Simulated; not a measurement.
# Refractive index and extinction of HfO₂

HfO₂, cubic, space group Fm3̄m (No. 225), a = 5.115 Å. The run used PBE, from independent transitions between the bands, on a mesh of 8 × 8 × 8 k-points, with Gaussian lines of 0.25 eV full width. The curves follow from the dielectric function.

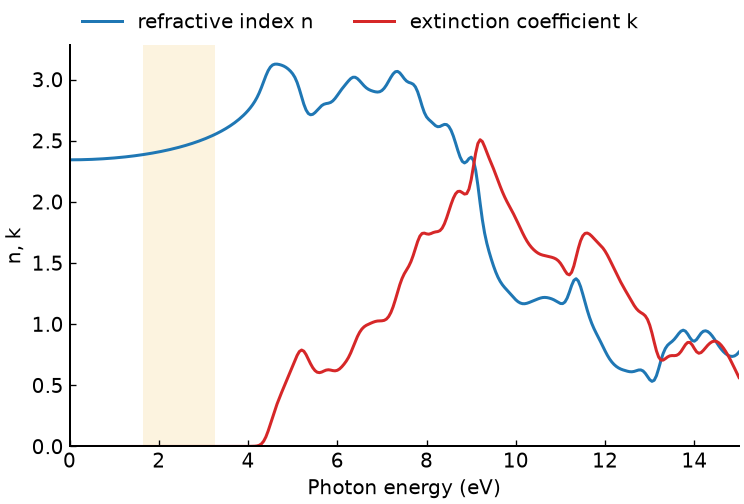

Far below the gap n is 2.34, and at 3 eV it has grown to 2.51. The smallest vertical gap on the mesh is 3.72 eV. k, which sets how fast the wave dies away, is largest at 9.2 eV (2.51). Visible light is shaded. All of it lies below the calculated gap, so a perfect crystal would be colourless at this level.

Small bumps, above all near the onset, can be left over from the k-mesh. Excitons, which would raise the index near the gap, are left out. Local fields are left out too. Since PBE tends to underestimate gaps, a measured index is probably lower. Spin–orbit coupling, sizeable for Hf, isn't included. As a pure bulk crystal this form is stable only at raised temperature.

The run (SCF and optical response, PBE, HfO2, 3 atoms, k-mesh 8×8×8, cutoff 420 eV, dense mesh 8×8×8) took 4.8 s on 4 threads of Arm Neoverse V2, shared host.
